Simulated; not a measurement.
# Sn_Ag (+1) in a 24-atom cell of AgP2 (P2_1/c)

Aim: the structure, spin and electronic states of Sn_Ag in AgP2 (P2_1/c) with charge +1. The model is a cell of 24 host atoms with 1 Ag taken out and 1 Sn put in.

Method: plane-wave PAW DFT, PBEsol; relaxation and single points of a defect supercell at fixed charge in a uniform background.

## 1. The structure

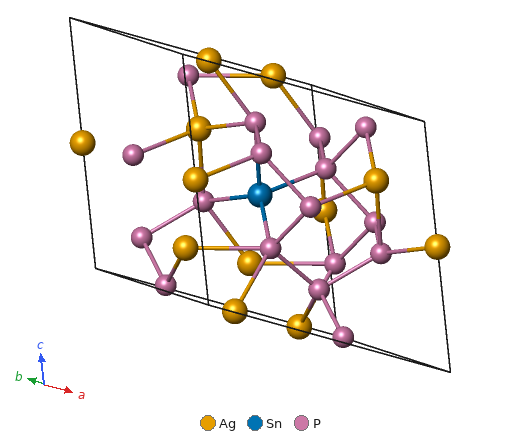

The cell as given, slightly off an axis (silver orange, tin blue, phosphorus pink). Bonds to atoms that aren't drawn are left out. Some periodic images of atoms are drawn too.

The cell holds 24 atoms: 7 Ag, 1 Sn and 16 P. Its edges and angles: a = 7.934 Å, b = 7.934 Å, c = 7.758 Å, α = 71.9°, β = 108.1°, γ = 101.5°. It derives from AgP2 (space group P2_1/c). Nearest the centre at fractional (0.344, 0.202, 0.400): Sn3 at 0.00 Å, P12 at 2.46 Å, P19 at 2.47 Å, P17 at 2.59 Å, P21 at 2.64 Å, Ag7 at 2.79 Å, Ag1 at 3.39 Å, Ag2 at 3.39 Å. The cell carries charge +1.

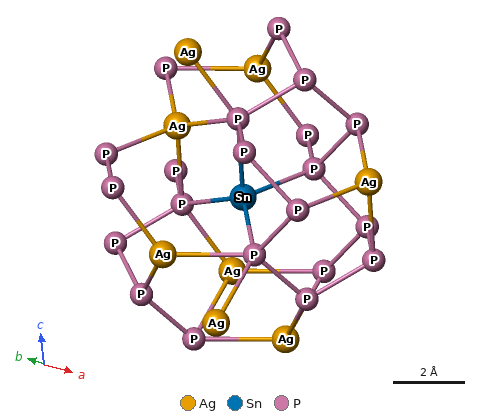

The atoms within 5 Å of the centre.

Known beforehand: the electronic dielectric constant, (14.68, 16.76, 15.66) along x, y and z, and the static one, (15.10, 17.80, 16.14), computed on the host (DFPT, PBEsol).

The cell's shortest repeat is 7.8 Å.

## 2. Geometry, PBEsol

Each atom starts 0.08 Å or so off its site in a random direction. Forces are taken at one point at (¼, ¼, ¼). The cell holds 1 electron fewer than the neutral one, with a uniform background that keeps it neutral on the whole.

File qp1.relax/input.yaml:

```yaml
crystal:
  lattice:
    - [6.14305478, 5.02054223, -0.010956]
    - [-6.14305478, 5.02054223, 0.010956]
    - [-3.09754264, 0.0, 7.11255054]
  atoms:
    - { symbol: Ag, position: [0.45249913, 0.59351534, 0.09989208] }
    - { symbol: Ag, position: [0.95249913, 0.09351534, 0.09989208] }
    - { symbol: Ag, position: [0.34351534, 0.20249913, 0.40010792] }
    - { symbol: Ag, position: [0.84351534, 0.70249913, 0.40010792] }
    - { symbol: Ag, position: [0.04750087, 0.90648466, 0.90010792] }
    - { symbol: Ag, position: [0.54750087, 0.40648466, 0.90010792] }
    - { symbol: Ag, position: [0.15648466, 0.29750087, 0.59989208] }
    - { symbol: Ag, position: [0.65648466, 0.79750087, 0.59989208] }
    - { symbol: P, position: [0.49677453, 0.90532777, 0.9181104] }
    - { symbol: P, position: [0.99677453, 0.40532777, 0.9181104] }
    - { symbol: P, position: [0.15532777, 0.74677453, 0.5818896] }
    - { symbol: P, position: [0.65532777, 0.24677453, 0.5818896] }
    - { symbol: P, position: [0.00322547, 0.59467223, 0.0818896] }
    - { symbol: P, position: [0.50322547, 0.09467223, 0.0818896] }
    - { symbol: P, position: [0.34467223, 0.75322547, 0.4181104] }
    - { symbol: P, position: [0.84467223, 0.25322547, 0.4181104] }
    - { symbol: P, position: [0.24796214, 0.51955328, 0.30262039] }
    - { symbol: P, position: [0.74796214, 0.01955328, 0.30262039] }
    - { symbol: P, position: [0.26955328, 0.99796214, 0.19737961] }
    - { symbol: P, position: [0.76955328, 0.49796214, 0.19737961] }
    - { symbol: P, position: [0.25203786, 0.98044672, 0.69737961] }
    - { symbol: P, position: [0.75203786, 0.48044672, 0.69737961] }
    - { symbol: P, position: [0.23044672, 0.50203786, 0.80262039] }
    - { symbol: P, position: [0.73044672, 0.00203786, 0.80262039] }
  supercell: [1, 1, 1]
  defects: [{ substitution: { at: 2, symbol: Sn } }]
total_charge: 1
basis:
  ecutwfc: 420
  xc_grid: 2
hamiltonian:
  xc: pbesol
  pseudopotentials: { kind: paw, paw: { folder: soft_1 }, xc_functional: pbe }
kpoints:
  mp_grid: { grid: [1, 1, 1], shift: [0.25, 0.25, 0.25] }
scf:
  occupations: { method: fixed }
  max_iter: 100
output:
  forces: true
  charged_corrections:
    epsilon: [[14.68, 0.0, -0.03], [0.0, 16.76, 0.0], [-0.03, 0.0, 15.66]]
    static_epsilon: [15.1, 17.8, 16.14]
relax:
  f_tol: 0.03
  max_steps: 80
  random_displacement: { amplitude: 0.08, seed: 9850 }
checkpoint:
  write: "../qp1.relax.run"
  compress: false
  write_wavefunctions: true
  write_every: 100000
```

On the command line:

```
$ dft run input.yaml --threads 4 --pin off --max-ram 15073MiB --backend cpu --events-out ev --progress --plain --runs-dir out
```

Numbers of over 12 decimals in the logs are rounded to 6 here.

Output:

```text
[... repeated set-up lines and file paths are left out, and long positions are rounded to six places ...]
Engine: dft, aarch64-unknown-linux-gnu
Pseudopotentials: kind: paw
Pseudopotential: Ag, paw, valence charge 19, recommended cutoff 420 eV (normal), soft_1/Ag.paw
Pseudopotential: Sn, paw, valence charge 14, recommended cutoff 420 eV (normal), soft_1/Sn.paw
Pseudopotential: P, paw, valence charge 5, recommended cutoff 420 eV (normal), soft_1/P.paw
Functional definition: PBEsol
  exchange = pbesol_x
  correlation = pbesol_c
Crystal: 24 atoms, lattice volume = 438.382 Å³
Basis set: ecut = 420 eV, 8585 PW (Γ), exchange–correlation on 108×108×108 points (8 copies of the dense FFT grid, shifted against one another)
Bands: 137, of which v1, the nominal top of the filled ones, is band 113 counted from 1 (112 counted from 0)
Symmetry: 1 space group operations
k-points: 1
Non-local potential: Ag, projectors of the file, l = 0: 3, l = 1: 2, l = 2: 2, l = 3: 1
Non-local potential: Sn, projectors of the file, l = 0: 2, l = 1: 2, l = 2: 2, l = 3: 1
Non-local potential: P, projectors of the file, l = 0: 2, l = 1: 2, l = 2: 1
PAW form: soft (Blöchl's): semilocal exchange-correlation on the pseudo side does not see the compensation charge
PAW frozen core: Ag, regenerated for the run's functional, and the local potential with it (the file was generated under x = pbe(κ = 0.804, μ = 0.219515), c = pbe(β = 0.066725))
PAW frozen core: Sn, regenerated for the run's functional, and the local potential with it (the file was generated under x = pbe(κ = 0.804, μ = 0.219515), c = pbe(β = 0.066725))
PAW frozen core: P, regenerated for the run's functional, and the local potential with it (the file was generated under x = pbe(κ = 0.804, μ = 0.219515), c = pbe(β = 0.066725))
PAW one-centre angular grid: Ag, 590 points (default); XC on 64 Gauss nodes
PAW one-centre angular grid: Sn, 590 points (default); XC on 64 Gauss nodes
PAW one-centre angular grid: P, 110 points (default); XC on 64 Gauss nodes
Initial density: superposition of atomic densities (chi_scale 0.1, normalization cell, long waves kept (reshape's long-wave potential 0.03 eV rms))
Initial wavefunctions: pseudopotential atomic-orbital guess
Functional: x = pbesol(κ = 0.804, μ = 0.123457), c = pbesol(β = 0.046)
SCF iter   1: F=—  HF=-70457.743154 eV  |F-HF|=—  |Δ(HF+E_count)|=         —  Δρ=3.71e-2  dr2=5.33e0  ethr=3.10e-3  ⟨swp⟩=6.0  Hψ=487  notcnv=0  defer=20
preconditioner: auto → Resta (q_TF=auto, 2.443 Å⁻¹)  ε∞=7.1  [insulator: Δε(μ)=0.810 eV  Ē_g=9.370 eV  n_scr=104 (ndim 8)  ℏωp=23.1 eV  f_vac=0.000  ε∞_Penn≈7.1]
SCF iter   2: F=—  HF=-70456.784220 eV  |F-HF|=—  |Δ(HF+E_count)|=   9.59e-1  Δρ=2.14e-2  dr2=1.63e0  ethr=2.36e-3  ⟨swp⟩=2.0  Hψ=154  notcnv=0  defer=21
SCF iter   3: F=—  HF=-70456.378958 eV  |F-HF|=—  |Δ(HF+E_count)|=   4.05e-1  Δρ=4.41e-3  dr2=8.33e-2  ethr=7.21e-4  ⟨swp⟩=3.0  Hψ=182  notcnv=0  defer=22
SCF iter   4: F=—  HF=-70456.375144 eV  |F-HF|=—  |Δ(HF+E_count)|=   3.81e-3  Δρ=2.03e-3  dr2=2.09e-2  ethr=3.69e-5  ⟨swp⟩=3.0  Hψ=227  notcnv=0  defer=22
SCF iter   5: F=—  HF=-70456.373674 eV  |F-HF|=—  |Δ(HF+E_count)|=   1.47e-3  Δρ=5.75e-4  dr2=1.93e-3  ethr=9.23e-6  ⟨swp⟩=2.0  Hψ=245  notcnv=0  defer=22
SCF iter   6: F=—  HF=-70456.374173 eV  |F-HF|=—  |Δ(HF+E_count)|=   4.99e-4  Δρ=3.09e-4  dr2=4.45e-4  ethr=8.55e-7  ⟨swp⟩=2.0  Hψ=180  notcnv=0  defer=22
SCF iter   7: F=—  HF=-70456.374188 eV  |F-HF|=—  |Δ(HF+E_count)|=   1.49e-5  Δρ=1.18e-4  dr2=7.51e-5  ethr=1.97e-7  ⟨swp⟩=2.0  Hψ=214  notcnv=0  defer=22
SCF iter   8: F=-70456.374187 eV  HF=-70456.374186 eV  |F-HF|=1.36e-6  |Δ(HF+E_count)|=   2.08e-6  Δρ=2.37e-5  dr2=3.39e-6  ethr=9.96e-9  ⟨swp⟩=6.0  Hψ=503  notcnv=0
SCF 1 converged in 8 iterations: F = -70456.374187 eV  dr2 = 3.39e-6
  greatest PAW one-centre occupation: 1.001 electrons in one spin orbital (limit 2), on the Ag atom at site 1 (counted from 0), in its partial waves of l = 0
relax step   1: F+E_penalty+E_count = -70456.37418744 eV  Δ(F+E_penalty+E_count) = +0.000e0 eV  max|allowed force component| = 1.636e0 eV/Å  Δτ_max = 0.0000 Å  (8 SCF iters, dr2 threshold 2.25e-5 eV, accepted)
[... the SCF cycles and remarks between the steps are left out from here to the last step ...]
relax step   2: F+E_penalty+E_count = -70457.40331037 eV  Δ(F+E_penalty+E_count) = -1.029e0 eV  max|allowed force component| = 8.377e-1 eV/Å  Δτ_max = 0.1876 Å  (6 SCF iters, dr2 threshold 1.00e-4 eV, accepted)
relax step   3: F+E_penalty+E_count = -70457.63228484 eV  Δ(F+E_penalty+E_count) = -2.290e-1 eV  max|allowed force component| = 3.951e-1 eV/Å  Δτ_max = 0.2000 Å  (6 SCF iters, dr2 threshold 4.39e-5 eV, accepted)
relax step   4: F+E_penalty+E_count = -70457.68677268 eV  Δ(F+E_penalty+E_count) = -5.449e-2 eV  max|allowed force component| = 1.109e-1 eV/Å  Δτ_max = 0.0661 Å  (5 SCF iters, dr2 threshold 3.47e-5 eV, accepted)
relax step   5: F+E_penalty+E_count = -70457.66272586 eV  Δ(F+E_penalty+E_count) = +2.405e-2 eV  max|allowed force component| = 1.799e-1 eV/Å  Δτ_max = 0.1564 Å  (8 SCF iters, dr2 threshold 9.69e-7 eV, rejected (line search))
relax step   6: F+E_penalty+E_count = -70457.67555927 eV  Δ(F+E_penalty+E_count) = +1.121e-2 eV  max|allowed force component| = 3.572e-1 eV/Å  Δτ_max = 0.0782 Å  (9 SCF iters, rejected (line search))
relax step   7: F+E_penalty+E_count = -70457.69861036 eV  Δ(F+E_penalty+E_count) = -1.184e-2 eV  max|allowed force component| = 5.377e-2 eV/Å  Δτ_max = 0.0391 Å  (8 SCF iters, accepted)
SCF iter   1: F=—  HF=-70457.700440 eV  |F-HF|=—  |Δ(HF+E_count)|=         —  Δρ=8.26e-4  dr2=2.62e-3  ethr=1.08e-5  ⟨swp⟩=7.0  Hψ=307  notcnv=0  defer=22
SCF iter   2: F=—  HF=-70457.700030 eV  |F-HF|=—  |Δ(HF+E_count)|=   4.10e-4  Δρ=4.72e-4  dr2=7.67e-4  ethr=1.16e-6  ⟨swp⟩=2.0  Hψ=212  notcnv=0  defer=22
SCF iter   3: F=—  HF=-70457.699842 eV  |F-HF|=—  |Δ(HF+E_count)|=   1.88e-4  Δρ=8.80e-5  dr2=3.55e-5  ethr=3.39e-7  ⟨swp⟩=2.0  Hψ=202  notcnv=0  defer=22
SCF iter   4: F=—  HF=-70457.700225 eV  |F-HF|=—  |Δ(HF+E_count)|=   3.83e-4  Δρ=4.40e-5  dr2=8.80e-6  ethr=1.57e-8  ⟨swp⟩=2.0  Hψ=228  notcnv=0  defer=22
SCF iter   5: F=—  HF=-70457.700224 eV  |F-HF|=—  |Δ(HF+E_count)|=   1.20e-6  Δρ=1.18e-5  dr2=1.00e-6  ethr=3.90e-9  ⟨swp⟩=2.0  Hψ=218  notcnv=0  defer=22
SCF iter   6: F=—  HF=-70457.700224 eV  |F-HF|=—  |Δ(HF+E_count)|=   1.39e-8  Δρ=4.36e-6  dr2=1.53e-7  ethr=4.44e-10  ⟨swp⟩=2.0  Hψ=176  notcnv=0  defer=22
SCF iter   7: F=-70457.700224 eV  HF=-70457.700224 eV  |F-HF|=1.05e-8  |Δ(HF+E_count)|=   2.22e-8  Δρ=1.99e-6  dr2=1.95e-8  ethr=4.42e-11  ⟨swp⟩=5.0  Hψ=500  notcnv=0
SCF 8 converged in 7 iterations: F = -70457.700224 eV  dr2 = 1.95e-8
relax step   8: F+E_penalty+E_count = -70457.70022377 eV  Δ(F+E_penalty+E_count) = -1.613e-3 eV  max|allowed force component| = 2.432e-2 eV/Å  Δτ_max = 0.0212 Å  (7 SCF iters, accepted)
NSCF: frozen V_eff on 1 k-points
the band table was solved once a step of the walk had ended and its energy, with any forces and stress, was formed, with the checks that follow a solve (676 applications of the Hamiltonian). They found nothing against the state; [...]
SCF converged after 7 iterations
Free energy (F): -70457.700224 eV
Harris-Foulkes:  -70457.700224 eV  (|F-HF|=1.05e-8)
Internal energy: -70457.700224 eV  (E = F + TS)
E sigma→0 (E₀):  -70457.700224 eV
Fermi energy:    10.403324 eV
--- Per-component energies (eV) ---
  E_band       = -2364.657276
  E_kinetic    = 4533.496239
  E_local      = -25043.461111  (includes V_loc(G=0)·N_el)
  E_nonlocal   = 901.587571
  E_hartree    = 11816.975369
  E_xc         = -2382.057234
  E_vxc        = -2459.155854  (∫ρ·V_xc dr)
  E_paw        = -40193.161294  (= ΣΔE_a)
  E_vpaw       = -3931.060291  (= ΣTr[D̂ρ^β])
  E_aug_tail   = 0.002848  (compensation charges beyond the density's cutoff)
  E_ewald      = -20094.364171
  E_core_change = 3.281558  (= ΣΔE_core)
  E_smearing   = -0.000000  (= −TS)
  E_closure    = -0.000000  (closes the sum)
  E_deformation_potential = 15.990298  (in the stress; not in F)
  Σ components = -70457.700224   (vs F -70457.700224, Δ=0.00e0)
--- Forces (eV/Å), atoms counted from 1 ---
  atom   1  Ag    -0.00142840     0.00211840     0.00197681
  atom   2  Ag    -0.00337397     0.00597158     0.00230849
  atom   3  Sn    -0.00148812    -0.01029243     0.00118849
  atom   4  Ag    -0.00265974     0.00340993     0.00127881
  atom   5  Ag    -0.00343867    -0.00238731    -0.00668938
  atom   6  Ag     0.00873987    -0.01114368    -0.00130786
  atom   7  Ag    -0.00768738     0.00879015     0.00729361
  atom   8  Ag    -0.00138165    -0.00267066     0.00456299
  atom   9  P      0.00616276     0.02313221     0.00275265
  atom  10  P      0.00587875    -0.00489149    -0.00293381
  atom  11  P      0.01604473    -0.01393839    -0.00754694
  atom  12  P      0.00362824     0.00051177    -0.01104029
  atom  13  P      0.00170452    -0.02432172    -0.00906684
  atom  14  P     -0.01144674     0.00919702     0.01109585
  atom  15  P     -0.01007541    -0.00061621     0.01301399
  atom  16  P     -0.00020863    -0.00270710    -0.00070778
  atom  17  P      0.01064255     0.00354414     0.00239318
  atom  18  P      0.01465823    -0.01037859     0.00703767
  atom  19  P     -0.01039286     0.00884570    -0.00507333
  atom  20  P      0.00340754    -0.00036391    -0.00652036
  atom  21  P     -0.00095322     0.01492191     0.00078081
  atom  22  P     -0.01617656     0.00844510     0.00565764
  atom  23  P      0.00279005     0.00074133    -0.02251291
  atom  24  P     -0.00294042    -0.00592644     0.01205074
  max |Σ_I F_I| component: 8.71e-6 eV/Å
--- Charged-cell corrections in eV (Makov–Payne, q = +1.000 e, ε = [15.100, 17.800, 16.140]) ---
  F (periodic)     = -70457.700224  (uncorrected; the corrections below are reported, never added to it)
  E_corr1          = +0.166722  (monopole, q²α_M/2ε̄L, of the cell on which ε is isotropic)
  F Makov-Payne    = -70457.533502  (F + E_corr1; no measured alignment; for a localised charge, not one spread in a band: unchecked)
  no potential alignment in this run, which stands beside a crystal: run the host's input off dft write-host-input, and read the two finished runs by dft place-levels (neither reads a slab, a wire or a sheet, whose cell leaves a vacuum)
--- Band table (eV) ---
  k-point 0: bands = ["-81.7342", "-81.7125", "-81.6678", "-81.6309", [... 129 left out ...] "14.4105", "14.5271", "14.8431", "14.9423"]
--- Relaxed structure (8 steps of the walk, 6 accepted, 0 SCFs on fresh bases) ---
  F+E_penalty+E_count = -70457.70022377 eV   max|allowed force component| = 2.432e-2 eV/Å
  atoms:
    - { symbol: Ag, position: [0.467546, 0.591603, 0.114431] }
    - { symbol: Ag, position: [0.963244, 0.093228, 0.098957] }
    - { symbol: Sn, position: [0.356742, 0.218092, 0.363307] }
    - { symbol: Ag, position: [0.826101, 0.687464, 0.401040] }
    - { symbol: Ag, position: [0.024804, 0.890344, 0.878077] }
    - { symbol: Ag, position: [0.530853, 0.401809, 0.899112] }
    - { symbol: Ag, position: [0.172702, 0.316607, 0.598751] }
    - { symbol: Ag, position: [0.661627, 0.813595, 0.598242] }
    - { symbol: P, position: [0.491420, 0.902039, 0.925811] }
    - { symbol: P, position: [0.998200, 0.406291, 0.922024] }
    - { symbol: P, position: [0.143151, 0.760642, 0.575640] }
    - { symbol: P, position: [0.675743, 0.246405, 0.606324] }
    - { symbol: P, position: [0.005726, 0.589714, 0.090982] }
    - { symbol: P, position: [0.506246, 0.093045, 0.086724] }
    - { symbol: P, position: [0.343192, 0.762112, 0.427243] }
    - { symbol: P, position: [0.856730, 0.244028, 0.431635] }
    - { symbol: P, position: [0.255318, 0.535524, 0.309633] }
    - { symbol: P, position: [0.754548, 0.015083, 0.305275] }
    - { symbol: P, position: [0.257431, 0.965352, 0.165562] }
    - { symbol: P, position: [0.775019, 0.485730, 0.206058] }
    - { symbol: P, position: [0.256046, 0.992857, 0.697961] }
    - { symbol: P, position: [0.753012, 0.484346, 0.709658] }
    - { symbol: P, position: [0.224609, 0.514820, 0.802065] }
    - { symbol: P, position: [0.727213, -0.006583, 0.820598] }
```

Wall time 23 s (4 threads of Arm Neoverse V1, shared host); peak memory 0.69 GiB; 83 s of CPU time.

Step by step:

```tsv
step	energy less that of the first step (eV)	largest force component (eV/Å)
1	0.0000	1.6357
2	-1.0291	0.8377
3	-1.2581	0.3951
4	-1.3126	0.1109
5	-1.2885	0.1799
6	-1.3014	0.3572
7	-1.3244	0.0538
8	-1.3260	0.0243
```

Relaxation steps 5, 6 were tried and not accepted.

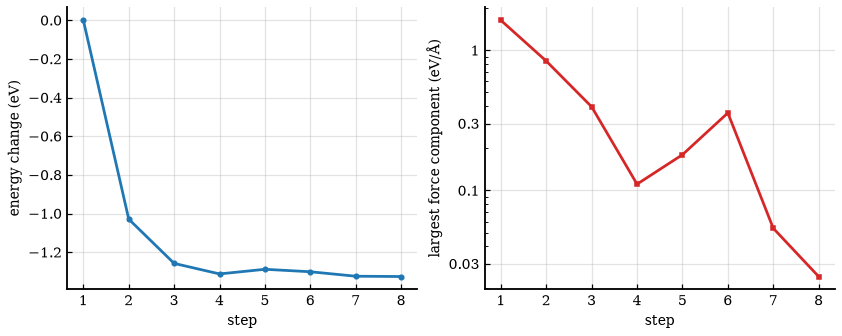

Energy and largest force along the relaxation.

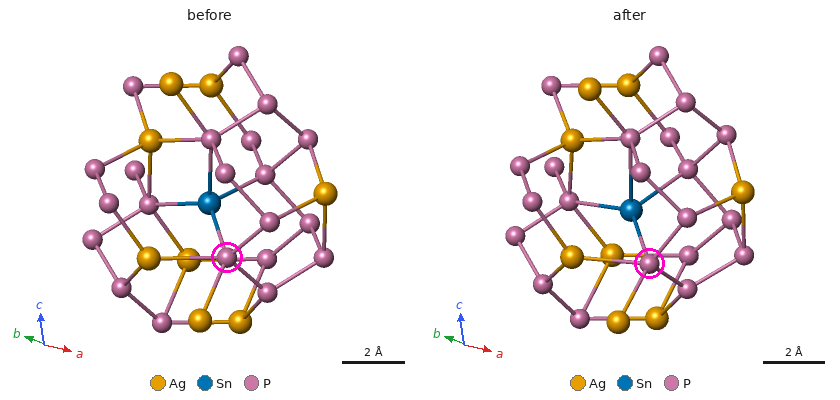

Before and after: the atoms that start within 5 Å of the centre. P19, which moves most, is ringed if it is among them.

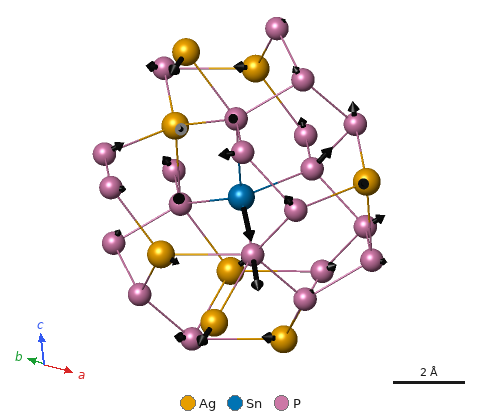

Displacements in the relaxation from the typed sites near the centre, exaggerated, the mean shift taken out; the longest in the cell stands for 0.40 Å.

The atoms that moved most (Å, from the sites as typed, ahead of the random displacement, the mean shift of all atoms taken out):

```tsv
atom	dx	dy	dz	length
P19	0.223	-0.231	-0.237	0.399
Sn3	0.098	0.138	-0.272	0.321
Ag5	0.027	-0.202	-0.167	0.263
P12	0.051	0.094	0.163	0.195
Ag7	-0.016	0.171	-0.018	0.172
Ag4	-0.019	-0.169	-0.004	0.171
P11	-0.142	0.002	-0.055	0.152
P17	-0.076	0.111	0.040	0.140
```

Final coordinates:

```xyz
24
Lattice="6.1431 5.0205 -0.0110 -6.1431 5.0205 0.0110 -3.0975 0.0000 7.1126" Properties=species:S:1:pos:R:3 pbc="T T T"
Ag   -1.1165    5.3175    0.8153
Ag    5.0380    5.3041    0.6943
Sn   -0.2736    2.8860    2.5825
Ag   -0.3906    7.5989    2.8509
Ag   -8.0369    4.5945    6.2548
Ag   -1.9923    4.6825    6.3936
Ag   -2.7387    2.4566    4.2602
Ag   -2.7866    7.4064    4.2567
P    -5.3902    6.9959    6.5894
P     0.7801    7.0513    6.5515
P    -5.5763    4.5375    4.1010
P     0.7593    4.6297    4.3078
P    -3.8693    2.9894    0.6535
P     2.2697    3.0088    0.6123
P    -3.8968    5.5492    3.0434
P     2.4269    5.5264    3.0633
P    -2.6804    3.9705    2.2053
P     3.5970    3.8640    2.1632
P    -4.8616    6.1390    1.1853
P     1.1388    6.3296    1.4624
P    -6.6882    6.2702    4.9724
P    -0.5478    6.2122    5.0445
P    -4.2672    3.7123    5.7079
P     1.9659    3.6180    5.8285
```

The largest force component ends at 0.0243 eV/Å, within the tolerance of 0.03 eV/Å. The energy fell by 1.33 eV, counted from the randomly displaced start.

Neighbours of Sn3 at the end:

```tsv
atom	distance (Å)
P12	2.662
P17	2.667
P19	2.743
P21	2.900
Ag7	3.013
Ag1	3.122
P14	3.220
Ag2	3.315
```

[end of part 1 of 2]

[Logs are printed without paths, hosts, clocks, repeated set-up lines and the standing remarks that a program may print on its own settings, such as how far it seeks lower states.]

[Hosts, paths, dates, database ids (printed as entryN), source tags and the programs' standing remarks are cut or masked in the printed files.]

[A defect's name tells the site on which it was built; relaxed atoms can leave that site.]

[For some hosts the program warned that the k-mesh of the response run may be too coarse for force constants and the static dielectric constant; such warnings are not shown here.]
